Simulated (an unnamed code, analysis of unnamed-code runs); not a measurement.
# monolayer YCl3 with Re_Y, part 2 of 3

We look for the structure, spin, formation energy and gap states of neutral Re_Y in monolayer YCl3. Model: a cell of 32 host atoms with 1 Y taken out and 1 Re put in.

unnamed code; plane-wave PAW DFT, PBE; supercells relaxed in a periodic cell with vacuum, the primitive cell and the final single points with the Coulomb interaction cut along the normal.

So far. Step 4 (Band edges against the vacuum level): The band edges were searched for over the zone, on the density of this mesh. The valence top lies 8.39 eV and the conduction bottom 3.27 eV below the vacuum level: a gap of 5.12 eV.

**5. Relaxing the neutral defect**

Level of this step: plane-wave PAW DFT, PBE, fully periodic cell with vacuum; relaxation of a defect in a monolayer at fixed charge, a uniform background where charged (unnamed code).

Atoms start from random displacements, so no symmetry is imposed. The relaxation runs in a plain periodic cell, 17 Å high against 33 Å with the cut-off, with 14 Å between the perfect sheet and its image; that is cheaper, but a defect with a dipole feels the field of its images there. Several total moments are run in turn (0 without spin polarisation, the others held), because an open shell can settle in more than one spin state.

q0_M2.relax_smeared/input.yaml

```yaml
crystal:
  lattice:
    - [13.95851183, -0.01678431, 0.0]
    - [-6.95366942, 12.10317379, 0.0]
    - [0.0, 0.0, 17.0]
  atoms:
    - { symbol: "Y", position: [0.35231612, 0.01906088, 0.5] }
    - { symbol: "Y", position: [0.01906088, 0.35231612, 0.5] }
    - { symbol: Cl, position: [-0.0020283, -0.0020283, 0.58817051] }
    - { symbol: Cl, position: [0.18576722, 0.37329842, 0.58812621] }
    - { symbol: Cl, position: [0.37329842, 0.18576722, 0.58812621] }
    - { symbol: Cl, position: [0.3734053, 0.3734053, 0.41182949] }
    - { symbol: Cl, position: [-0.00192142, 0.18560978, 0.41187379] }
    - { symbol: Cl, position: [0.18560978, -0.00192142, 0.41187379] }
    - { symbol: "Y", position: [0.35231612, 0.51906088, 0.5] }
    - { symbol: "Y", position: [0.01906088, 0.85231612, 0.5] }
    - { symbol: Cl, position: [-0.0020283, 0.4979717, 0.58817051] }
    - { symbol: Cl, position: [0.18576722, 0.87329842, 0.58812621] }
    - { symbol: Cl, position: [0.37329842, 0.68576722, 0.58812621] }
    - { symbol: Cl, position: [0.3734053, 0.8734053, 0.41182949] }
    - { symbol: Cl, position: [-0.00192142, 0.68560978, 0.41187379] }
    - { symbol: Cl, position: [0.18560978, 0.49807858, 0.41187379] }
    - { symbol: "Y", position: [0.85231612, 0.01906088, 0.5] }
    - { symbol: Re, position: [0.51906088, 0.35231612, 0.5] }
    - { symbol: Cl, position: [0.4979717, -0.0020283, 0.58817051] }
    - { symbol: Cl, position: [0.68576722, 0.37329842, 0.58812621] }
    - { symbol: Cl, position: [0.87329842, 0.18576722, 0.58812621] }
    - { symbol: Cl, position: [0.8734053, 0.3734053, 0.41182949] }
    - { symbol: Cl, position: [0.49807858, 0.18560978, 0.41187379] }
    - { symbol: Cl, position: [0.68560978, -0.00192142, 0.41187379] }
    - { symbol: "Y", position: [0.85231612, 0.51906088, 0.5] }
    - { symbol: "Y", position: [0.51906088, 0.85231612, 0.5] }
    - { symbol: Cl, position: [0.4979717, 0.4979717, 0.58817051] }
    - { symbol: Cl, position: [0.68576722, 0.87329842, 0.58812621] }
    - { symbol: Cl, position: [0.87329842, 0.68576722, 0.58812621] }
    - { symbol: Cl, position: [0.8734053, 0.8734053, 0.41182949] }
    - { symbol: Cl, position: [0.49807858, 0.68560978, 0.41187379] }
    - { symbol: Cl, position: [0.68560978, 0.49807858, 0.41187379] }
basis:
  ecutwfc: 420
  xc_grid: 2
hamiltonian:
  xc: pbe
kpoints:
  mp_grid: { grid: [1, 1, 1] }
magnetization:
  spin_polarized: true
  initial_magnetization: 2
  spin_locking: { lock_magnetization: hard }
scf:
  occupations: { method: fermi_dirac, width: 0.01 }
  max_iter: 60
output:
  forces: true
relax:
  f_tol: 0.02
  max_steps: 80
  random_displacement: { amplitude: 0.08, seed: 3566 }
```

The run is started by

```bash
$ dft run input.yaml --threads 4 --pin off --max-ram 9420MiB --backend cpu --events-out ev --progress --plain --runs-dir out
```

Numbers of over 12 decimals in the logs are rounded to 6 here.

Output:

```text
[...]
Crystal: 32 atoms, lattice volume = 2870.035 Å³
Basis set: ecut = 420 eV, 56199 PW (Γ), exchange–correlation on 192×192×240 points (8 copies of the dense FFT grid, shifted against one another)
Bands: 163, of which v1, the nominal top of the filled ones, is band 130 counted from 1 (129 counted from 0)
Symmetry: 1 space group operations
k-points: 1
[...]
Starting moments: Σ|m| = 2 μB on 32 of 32 sites
[...]
SCF iter   1: F=—  HF=-63764.403058 eV  |F-HF|=—  |Δ(HF+E_count)|=         —  Δρ=9.79e-3 (↑9.55e-3 ↓9.79e-3)  dr2=1.19e1  dr2_m=5.68e-1  M=2.000 μB ∫|m|=2.084 μB  β_m=0.30  ethr=3.10e-3  ⟨swp⟩=6.0  Hψ=1128  notcnv=0  defer=18
[...]
spin=Collinear: LDOS preconditioning applied to the charge; magnetization (m = ρ↑ − ρ↓) channel mixes plain (no charge-response kernel on spin).
SCF iter   2: F=—  HF=-63772.781141 eV  |F-HF|=—  |Δ(HF+E_count)|=    8.38e0  Δρ=6.36e-3 (↑5.99e-3 ↓6.36e-3)  dr2=3.38e0  dr2_m=3.49e-1  M=2.000 μB ∫|m|=2.067 μB  β_m=0.46  ethr=3.10e-3  ⟨swp⟩=2.0  Hψ=536  notcnv=0  defer=52
[...]
SCF iter  19: F=-63780.805269 eV  HF=-63780.805270 eV  |F-HF|=6.58e-7  |Δ(HF+E_count)|=   9.65e-7  Δρ=5.62e-6 (↑2.17e-6 ↓5.62e-6)  dr2=1.21e-6  dr2_m=2.33e-7  M=2.000 μB ∫|m|=2.268 μB  ethr=5.46e-10  ⟨swp⟩=4.0  Hψ=930  notcnv=0
SCF 1 converged in 19 iterations: F = -63780.805269 eV  dr2 = 1.21e-6
[...]
relax step   1: F+E_penalty+E_count = -63780.80526911 eV  Δ(F+E_penalty+E_count) = +0.000e0 eV  max|allowed force component| = 1.173e0 eV/Å  Δτ_max = 0.0000 Å  (19 SCF iters, dr2 threshold 1.00e-5 eV, accepted)
[...]
relax step   2: F+E_penalty+E_count = -63782.28334789 eV  Δ(F+E_penalty+E_count) = -1.478e0 eV  max|allowed force component| = 4.473e-1 eV/Å  Δτ_max = 0.1982 Å  (12 SCF iters, dr2 threshold 8.60e-5 eV, accepted)
relax step   3: F+E_penalty+E_count = -63782.48022477 eV  Δ(F+E_penalty+E_count) = -1.969e-1 eV  max|allowed force component| = 1.376e-1 eV/Å  Δτ_max = 0.1826 Å  (15 SCF iters, dr2 threshold 1.25e-5 eV, accepted)
relax step   4: F+E_penalty+E_count = -63782.49036109 eV  Δ(F+E_penalty+E_count) = -1.014e-2 eV  max|allowed force component| = 8.478e-2 eV/Å  Δτ_max = 0.0264 Å  (15 SCF iters, dr2 threshold 1.79e-6 eV, accepted)
relax step   5: F+E_penalty+E_count = -63782.49381376 eV  Δ(F+E_penalty+E_count) = -3.453e-3 eV  max|allowed force component| = 4.057e-2 eV/Å  Δτ_max = 0.0172 Å  (11 SCF iters, dr2 threshold 6.80e-7 eV, accepted)
relax step   6: F+E_penalty+E_count = -63782.49523863 eV  Δ(F+E_penalty+E_count) = -1.425e-3 eV  max|allowed force component| = 2.312e-2 eV/Å  Δτ_max = 0.0116 Å  (11 SCF iters, accepted)
[...]
relax step   7: F+E_penalty+E_count = -63782.49583313 eV  Δ(F+E_penalty+E_count) = -5.945e-4 eV  max|allowed force component| = 1.572e-2 eV/Å  Δτ_max = 0.0165 Å  (10 SCF iters, accepted)
SCF converged after 10 iterations
Stability checked in part: among states of this total moment the steps that led to this state did not find it unstable. No probe was made; neither looks for a lower state of another moment (fixed_total_moment; see scf.lower_state_search)
Magnetization: 2.0000 μB (131.0000 up, 129.0000 down)
Absolute magnetization: 2.2021 μB (∫|ρ↑−ρ↓|, with the PAW one-centre terms)
[...]
Per-site moments (μB) at R_I (Å): [(0.00212047, 1.097202), (0.000160232, 1.097199), (4.529020339875991e-5, 1.097362), [... 29 left out ...]
Free energy (F): -63782.495833 eV
[...]
Internal energy: -63782.495833 eV  (E = F + TS)
E sigma→0 (E₀):  -63782.495833 eV
Entropy (-TS):   -0.000000 eV (-0.000 meV/atom)
Fermi energy:    -1.636250 (↑ -1.259575, ↓ -1.636250) eV
[...]
--- Forces (eV/Å), atoms counted from 1 ---
  atom   1  Y      0.00177464    -0.00015830     0.00468844
  atom   2  Y      0.00269803    -0.00207618    -0.00484339
  atom   3  Cl     0.00197946    -0.00304697     0.00087320
  atom   4  Cl    -0.00329822    -0.00103200     0.00038755
  atom   5  Cl     0.00208484    -0.00444335    -0.00248271
  atom   6  Cl    -0.00826662     0.00356511    -0.00014261
  atom   7  Cl    -0.00032647     0.00262764    -0.00075660
  atom   8  Cl    -0.00446929    -0.00479929     0.00031814
  atom   9  Y      0.00054850    -0.00025436    -0.00333327
  atom  10  Y     -0.00352084     0.00364368     0.00136534
  atom  11  Cl    -0.00266215    -0.00152158     0.00064794
  atom  12  Cl     0.00213919    -0.00128521    -0.00161553
  atom  13  Cl    -0.00376318    -0.00064404    -0.00119276
  atom  14  Cl    -0.00132842    -0.00163494    -0.00028446
  atom  15  Cl    -0.00117668    -0.00083211    -0.00111682
  atom  16  Cl    -0.00043327     0.00130434     0.00267630
  atom  17  Y      0.00375244     0.00131726     0.00212093
  atom  18  Re     0.01571507     0.01163276    -0.00301336
  atom  19  Cl     0.00084021     0.00231869    -0.00238933
  atom  20  Cl    -0.00490224    -0.00507156    -0.00070722
  atom  21  Cl     0.00061401     0.00224236     0.00166504
  atom  22  Cl     0.00291109    -0.00081213    -0.00172024
  atom  23  Cl    -0.00596336     0.00991643    -0.00001562
  atom  24  Cl    -0.00219179    -0.00168186    -0.00156084
  atom  25  Y      0.00131443     0.00028091    -0.00005508
  atom  26  Y      0.00750198     0.00392246     0.00124683
  atom  27  Cl     0.00628935    -0.01074976     0.00160115
  atom  28  Cl    -0.00589475    -0.00210407     0.00054337
  atom  29  Cl     0.00072286     0.00443607     0.00113491
  atom  30  Cl     0.00173709    -0.00022886    -0.00114047
  atom  31  Cl     0.00347061     0.00035484     0.00143345
  atom  32  Cl    -0.00789686    -0.00517977     0.00567361
  max |Σ_I F_I| component: 6.22e-6 eV/Å
--- Relaxed structure (7 steps of the walk, 7 accepted, 0 SCFs on fresh bases) ---
  F+E_penalty+E_count = -63782.49583313 eV   max|allowed force component| = 1.572e-2 eV/Å
  atoms:
    - { symbol: Y, position: [0.361310, 0.033520, 0.498822] }
    - { symbol: Y, position: [0.021835, 0.355446, 0.499504] }
    - { symbol: Cl, position: [-0.002710, -0.004442, 0.587717] }
    - { symbol: Cl, position: [0.188847, 0.374720, 0.588102] }
    - { symbol: Cl, position: [0.380141, 0.206786, 0.582036] }
    - { symbol: Cl, position: [0.379850, 0.358098, 0.416914] }
    - { symbol: Cl, position: [-0.003027, 0.187300, 0.410981] }
    - { symbol: Cl, position: [0.188914, -0.001360, 0.410864] }
    - { symbol: Y, position: [0.361444, 0.512106, 0.500166] }
    - { symbol: Y, position: [0.021809, 0.851626, 0.499737] }
    - { symbol: Cl, position: [-0.013486, 0.492157, 0.588707] }
    - { symbol: Cl, position: [0.193561, 0.885883, 0.587948] }
    - { symbol: Cl, position: [0.379181, 0.679641, 0.587947] }
    - { symbol: Cl, position: [0.379080, 0.884015, 0.411132] }
    - { symbol: Cl, position: [-0.013914, 0.679352, 0.410802] }
    - { symbol: Cl, position: [0.193465, 0.493296, 0.411552] }
    - { symbol: Y, position: [0.853136, 0.019334, 0.499298] }
    - { symbol: Re, position: [0.516824, 0.351338, 0.499831] }
    - { symbol: Cl, position: [0.497717, -0.001171, 0.587927] }
    - { symbol: Cl, position: [0.664361, 0.357588, 0.579419] }
    - { symbol: Cl, position: [0.877350, 0.187283, 0.587601] }
    - { symbol: Cl, position: [0.874695, 0.376360, 0.410878] }
    - { symbol: Cl, position: [0.509471, 0.205801, 0.415981] }
    - { symbol: Cl, position: [0.685040, -0.005331, 0.411022] }
    - { symbol: Y, position: [0.840000, 0.512674, 0.499980] }
    - { symbol: Y, position: [0.517199, 0.850698, 0.499589] }
    - { symbol: Cl, position: [0.509072, 0.488564, 0.584279] }
    - { symbol: Cl, position: [0.685685, 0.875486, 0.587831] }
    - { symbol: Cl, position: [0.874897, 0.684095, 0.588678] }
    - { symbol: Cl, position: [0.877703, 0.875543, 0.411245] }
    - { symbol: Cl, position: [0.498061, 0.683269, 0.411274] }
    - { symbol: Cl, position: [0.663872, 0.492317, 0.420284] }
```

It took 4.7 min on 4 threads of Arm Neoverse V1, shared host; peak memory 3.3 GiB; 19 min of CPU time.

In the next tables energies count from the displaced start, and moves from the positions in the input.

The steps of the relaxation:

| step | energy less that of the first step (eV) | largest force component (eV/Å) |
| --- | --- | --- |
| 1 | 0.0000 | 1.1730 |
| 2 | -1.4781 | 0.4473 |
| 3 | -1.6750 | 0.1376 |
| 4 | -1.6851 | 0.0848 |
| 5 | -1.6885 | 0.0406 |
| 6 | -1.6900 | 0.0231 |
| 7 | -1.6906 | 0.0157 |

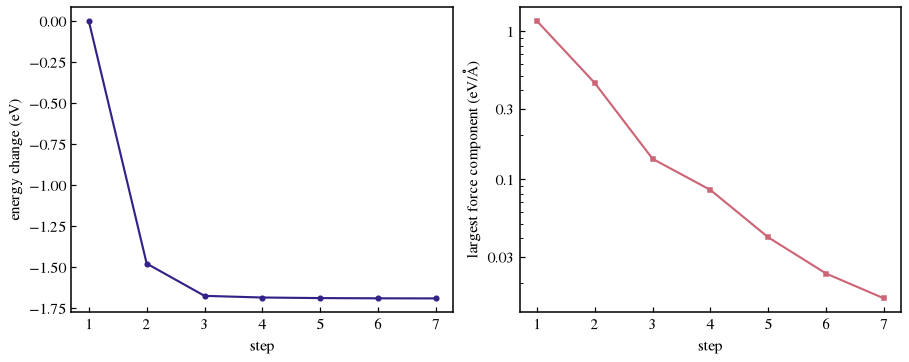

Energy and largest force along the relaxation.

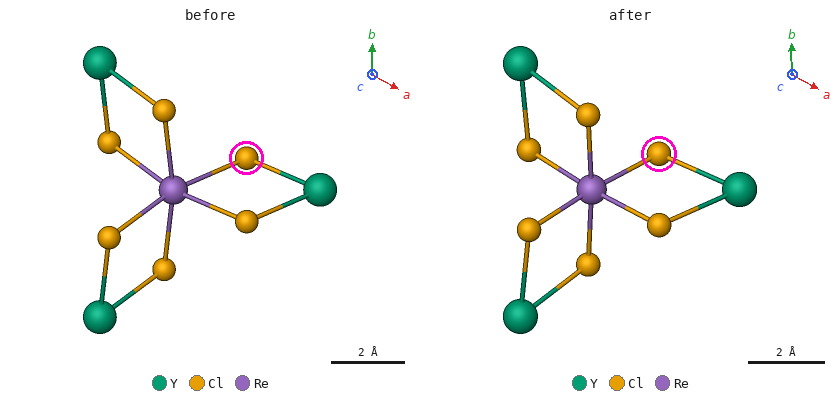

Before and after: the atoms that start within 5 Å of the centre. Cl32, which moves most, is ringed if it is among them.

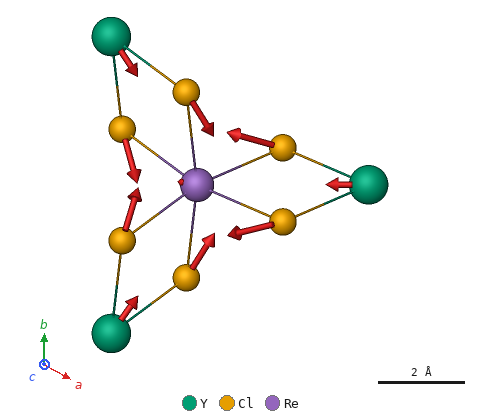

Displacements in the relaxation from the typed sites near the centre, exaggerated, the mean shift taken out; the longest in the cell stands for 0.32 Å.

The atoms that moved most (Å, from the sites as typed, ahead of the random displacement, the mean shift of all atoms taken out):

| atom | dx | dy | dz | length |
| --- | --- | --- | --- | --- |
| Cl32 | -0.272 | -0.069 | 0.149 | 0.318 |
| Cl20 | -0.198 | -0.190 | -0.142 | 0.309 |
| Cl6 | 0.188 | -0.185 | 0.093 | 0.280 |
| Cl5 | -0.059 | 0.254 | -0.097 | 0.279 |
| Cl23 | 0.010 | 0.244 | 0.076 | 0.256 |
| Cl27 | 0.212 | -0.114 | -0.060 | 0.248 |
| Y9 | 0.167 | -0.084 | 0.009 | 0.188 |
| Y1 | 0.017 | 0.175 | -0.014 | 0.176 |

The relaxed structure:

```xyz
32
Lattice="13.9585 -0.0168 0.0000 -6.9537 12.1032 0.0000 0.0000 0.0000 17.0000" Properties=species:S:1:pos:R:3
Y     4.8103    0.3996    8.4800
Y    -2.1669    4.3017    8.4916
Cl   -0.0069   -0.0537    9.9912
Cl    0.0303    4.5321    9.9977
Cl    3.8683    2.4964    9.8946
Cl    2.8120    4.3277    7.0875
Cl   -1.3447    2.2670    6.9867
Cl    2.6464   -0.0196    6.9847
Y     1.4842    6.1920    8.5028
Y    -5.6175   10.3070    8.4955
Cl   -3.6105    5.9569   10.0080
Cl   -3.4583   10.7187    9.9951
Cl    0.5668    8.2195    9.9951
Cl   -0.8558   10.6930    6.9892
Cl   -4.9182    8.2226    6.9836
Cl   -0.7297    5.9672    6.9964
Y    11.7741    0.2197    8.4881
Re    4.7710    4.2436    8.4971
Cl    6.9555   -0.0225    9.9948
Cl    6.7869    4.3168    9.8501
Cl   10.9442    2.2520    9.9892
Cl    9.5924    4.5405    6.9849
Cl    5.6804    2.4823    7.0717
Cl    9.5992   -0.0760    6.9874
Y     8.1602    6.1909    8.4997
Y     1.3039   10.2875    8.4930
Cl    3.7086    5.9046    9.9327
Cl    3.4833   10.5847    9.9931
Cl    7.4553    8.2650   10.0075
Cl    6.1632   10.5821    6.9912
Cl    2.2010    8.2614    6.9917
Cl    5.8433    5.9475    7.1448
```

Neighbours of the ideal centre at the end:

| atom | distance (Å) |
| --- | --- |
| Re18 | 0.027 |
| Cl20 | 2.407 |
| Cl32 | 2.408 |
| Cl5 | 2.429 |
| Cl6 | 2.436 |
| Cl27 | 2.440 |
| Cl23 | 2.443 |
| Y9 | 3.836 |
| Y1 | 3.856 |
| Y25 | 3.882 |

All neutral relaxations:

| moment (μB) | filling | outcome | structures computed | largest displacement from the input (Å) | added thickness (Å) | time |
| --- | --- | --- | --- | --- | --- | --- |
| 0 | fixed | not converged | - | - | - | 35 s |
| 0 | smeared | converged | 5 | 0.31 | 0.04 | 98 s |
| 2 | smeared | converged | 7 | 0.32 | 0.03 | 4.7 min |

With the common shift of the atoms taken out, the largest displacement is 0.32 Å, and the sheet with its defect is 0.03 Å thicker than the perfect one.

(Continued in part 3 of 3.)

[Logs are printed without paths, hosts, clocks, repeated set-up lines and the standing remarks that a program may print on its own settings, such as how far it seeks lower states.]

[Hosts, paths, dates, database ids (printed as entryN), source tags and the programs' standing remarks are cut or masked in the printed files.]

[Maps of the electrostatic potential energy from the unnamed code leave out the sawtooth potential of an applied field or a dipole correction, so their vacuum need not be flat.]
